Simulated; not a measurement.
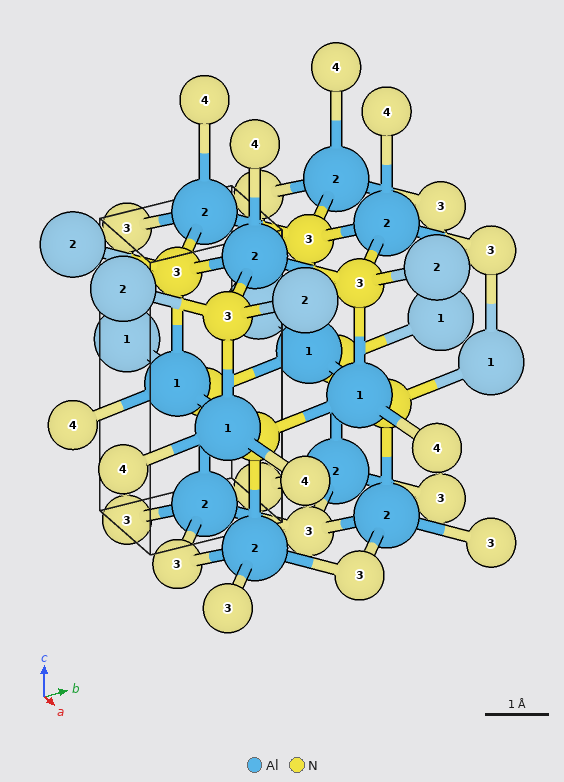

Figure 1. The structure (ball-and-stick view of the cell of the calculation, repeated 2 × 2 × 1, seen slightly off an axis; neighbours outside the cell are drawn fainter; atoms are numbered from 1 in the order of the input).

Single-point calculation, with input and output: AlN

AlN (P6₃mc, 4 atoms in the cell), computed with DFT, r2SCAN, plane waves, PAW, no spin polarisation.

The structure derives from a Materials Project entry. Figures and captions count atoms from 1; the log counts them from 0 in places.

## The input
```yaml
crystal:
  lattice:
    - [3.0134961422, 0.0, 0.0]
    - [-1.5067480711, 2.6097642134, 0.0]
    - [0.0, 0.0, 4.8292167109]
  atoms:
    - { symbol: Al, position: [0.6666666667, 0.3333333333, 0.4989319757] }
    - { symbol: Al, position: [0.3333333333, 0.6666666667, 0.9989319757] }
    - { symbol: "N", position: [0.6666666667, 0.3333333333, 0.8810680243] }
    - { symbol: "N", position: [0.3333333333, 0.6666666667, 0.3810680243] }
basis:
  ecutwfc: 500
kpoints:
  mp_grid: { grid: [12, 12, 6] }
hamiltonian:
  xc: r2scan
scf:
  occupations: { method: gaussian, width: 0.02 }
  algorithm: direct_min
output:
  forces: true
  eigenvalues: true
  stress: true
```

Hardware: 1 thread of Intel Xeon (Granite Rapids), 32 GiB of memory available, shared host.

Command:
```bash
dft run input.yaml --threads 1 --pin off --max-ram 2560MiB --backend cpu --events-out ev --progress --plain --runs-dir out
```

## What the program printed
```
Engine: dft, x86_64-unknown-linux-gnu
Pseudopotentials: kind: paw
Pseudopotential: Al, paw, valence charge 3, recommended cutoff 500 eV (meta_gga), Al.paw
Pseudopotential: N, paw, valence charge 5, recommended cutoff 500 eV (meta_gga), N.paw
Functional definition: r2SCAN
  parameter k0 = 0.174
  parameter k1 = 0.065
  parameter a1 = 4.9479
  exchange = r2scan_x(k0 = k0, k1 = k1, a1 = a1)
  correlation = r2scan_c
Crystal: 4 atoms, lattice volume = 37.979 Å³
Basis set: ecut = 500 eV, 977 PW (Γ), exchange–correlation on 96×96×144 points (64 copies of the dense FFT grid, shifted against one another)
Bands: 12, of which v1, the nominal top of the filled ones, is band 8 counted from 1 (7 counted from 0)
Symmetry: 12 space group operations
Space group: P63mc (ITA 186), of the structure as read, at distance tolerance 3.4e-5 Å
k-points: 76 of 864 (time reversal used)
Non-local potential: Al, projectors of the file, l = 0: 2, l = 1: 2, l = 2: 1
Non-local potential: N, projectors of the file, l = 0: 2, l = 1: 2, l = 2: 1
PAW form: soft (Blöchl's): semilocal exchange-correlation on the pseudo side does not see the compensation charge
PAW frozen core: Al, regenerated for the run's functional (the file was generated under x = pbe(κ = 0.804, μ = 0.2195149727645171), c = pbe(β = 0.06672455060314922))
PAW frozen core: N, regenerated for the run's functional (the file was generated under x = pbe(κ = 0.804, μ = 0.2195149727645171), c = pbe(β = 0.06672455060314922))
PAW one-centre angular grid: Al, 302 points (default); XC on 160 Gauss nodes
PAW one-centre angular grid: N, 302 points (default); XC on 160 Gauss nodes
Initial density: superposition of atomic densities (neutral atoms: chi_scale 0, normalization atom), corrected by the library's trained network
Initial wavefunctions: pseudopotential atomic-orbital guess
Functional: x = r2scan, c = r2scan; τ floored in thin density (d = 2e-4 eV/Å³)
SCF iter   1: F=—  HF=-1856.565061 eV  |F-HF|=—  |Δ(HF+E_count)|=         —  Δρ=6.37e-3  dr2=1.45e-2  dr2_τ=3.99e-1  ethr=1.77e-3  ⟨swp⟩=9.1  Hψ=5347  notcnv=0
preconditioner: auto → none  [insulator: Δε(μ)=5.616 eV  Ē_g=14.976 eV  σ=0.020 eV  W_gap=1.00  n_scr=2 (ndim 8)  ℏωp=24.1 eV  f_vac=0.000  D(μ)=0.00/eV (n_scr^D=0)  ε∞_Penn≈3.6]
SCF iter   2: F=—  HF=-1856.730209 eV  |F-HF|=—  |Δ(HF+E_count)|=   1.65e-1  Δρ=5.22e-3  dr2=6.43e-3  dr2_τ=8.37e-4  ethr=9.06e-5  ⟨swp⟩=5.2  Hψ=3258  notcnv=0  defer=14
iter 3 solved again at ethr=3.42e-6 eV; its pass at ethr=4.02e-5 eV (dr2=5.47e-4 eV) is discarded
SCF iter   3: F=—  HF=-1856.728774 eV  |F-HF|=—  |Δ(HF+E_count)|=   1.43e-3  Δρ=1.32e-3  dr2=5.83e-4  dr2_τ=6.56e-5  ethr=3.42e-6  ⟨swp⟩=2.4  Hψ=4208  notcnv=0  defer=10
SCF iter   4: F=—  HF=-1856.728588 eV  |F-HF|=—  |Δ(HF+E_count)|=   1.86e-4  Δρ=2.26e-5  dr2=1.64e-7  dr2_τ=7.15e-9  ethr=3.42e-6  ⟨swp⟩=2.1  Hψ=1727  notcnv=0  defer=4
SCF iter   5: F=-1856.728589 eV  HF=-1856.728589 eV  |F-HF|=4.21e-9  |Δ(HF+E_count)|=   7.50e-7  Δρ=9.35e-6  dr2=1.86e-8  dr2_τ=3.20e-9  ethr=1.02e-9  ⟨swp⟩=5.0  Hψ=2903  notcnv=0  defer=1
SCF 1 converged in 5 iterations: F = -1856.728589 eV  dr2 = 1.86e-8
  Residual-converged pass: ⟨swp⟩=2.8  Hψ=1695  notcnv=0  max |occ|·‖R‖ = 6.6e-6 eV (tolerance 6.7e-6 eV)  dr2=1.86e-8  dr2_τ=3.21e-9  dr2_onsite=3.43e-9  max |Δocc| = 0.0e0
  greatest PAW one-centre occupation: 0.801 electrons in one spin orbital (limit 2), on the N atom at site 2 (counted from 0), in its partial waves of l = 0
SCF converged after 5 iterations
Stability not checked: this state was not tested for a lower state beside it, because a direct minimisation reached the state, and no test of it is asked (direct_minimisation; see scf.lower_state_search)
Free energy (F): -1856.728589 eV
Harris-Foulkes:  -1856.728589 eV  (|F-HF|=4.21e-9)
Internal energy: -1856.728589 eV  (E = F + TS)
E sigma→0 (E₀):  -1856.728589 eV
Fermi energy:    10.810448 eV
--- Per-component energies (eV) ---
  E_band       = 36.104850
  E_kinetic    = 330.043990
  E_local      = -432.168464  (includes V_loc(G=0)·N_el)
  E_nonlocal   = 110.570227
  E_hartree    = 152.613461
  E_xc         = -200.370542
  E_vxc        = -241.836951  (∫ρ·V_xc dr)
  E_paw        = -1206.340769  (= ΣΔE_a)
  E_vpaw       = -48.595974  (= ΣTr[D̂ρ^β])
  E_aug_tail   = 0.000042  (compensation charges beyond the density's cutoff)
  E_vtau       = 12.862322  (kinetic-family band-sum trace: ∫τ·v_τ [+ j·A + Jᵃ·Aᵃ] dr)
  E_ewald      = -610.897189
  E_core_change = -0.179345  (= ΣΔE_core)
  E_smearing   = -0.000000  (= −TS)
  E_closure    = -0.000000  (closes the sum)
  Σ components = -1856.728589   (vs F -1856.728589, Δ=0.00e0)
--- Forces (eV/Å), atoms counted from 1 ---
  atom   1  Al     0.00000000     0.00000000    -0.00035409
  atom   2  Al     0.00000000    -0.00000000    -0.00035409
  atom   3  N     -0.00000000    -0.00000000    -0.00002906
  atom   4  N      0.00000000     0.00000000    -0.00002906
  max |Σ_I F_I| component: 7.66e-4 eV/Å
--- Stress (GPa, compression-positive) ---
       23.679150       0.000000       0.000000
       -0.000000      23.679150       0.000000
        0.000000       0.000000      21.460625
  P = ⅓ Tr σ = 22.9396 GPa (229.396 kbar)
--- Band table (eV; the first three rows and the last of 76) ---
  k-point 0: bands = ["-8.6194", "-6.2124", "1.4360", "7.0016", "7.0016", "7.6826", "7.6826", "7.9418", "13.6791", "16.3187", "20.3491", "20.6740"]
  k-point 1: bands = ["-8.5006", "-6.4465", "1.8508", "7.0448", "7.0448", "7.3369", "7.6345", "7.6345", "14.1569", "16.3836", "20.1570", "20.6281"]
  k-point 2: bands = ["-8.1564", "-7.0015", "2.9353", "5.9696", "7.1644", "7.1644", "7.5048", "7.5048", "15.1392", "16.4193", "19.8622", "20.6715"]
  k-point 75: bands = ["-5.7640", "-5.7640", "2.8097", "2.8097", "3.6677", "3.6677", "7.1077", "7.1077", "16.4226", "16.4226", "17.1502", "17.1502"]
```

## Results in brief

| quantity | value |
| --- | --- |
| outcome | converged |
| space group (tolerance 0.01 Å) | P6₃mc (186) |
| electrons treated | 16 |
| free energy | −1856.7286 eV |
| Fermi energy | 10.810 eV |
| gap on the k-point mesh | 5.74 eV |
| pressure | 22.94 GPa |
| largest force (length of the vector) | under 0.001 eV/Å |
| wall time | 6.5 s |
| peak memory | 0.48 GiB |

Settings chosen away from the usual ones: scf.algorithm set to direct_min. The cell is under a pressure of 23 GPa at this level, so it is not at its equilibrium volume.
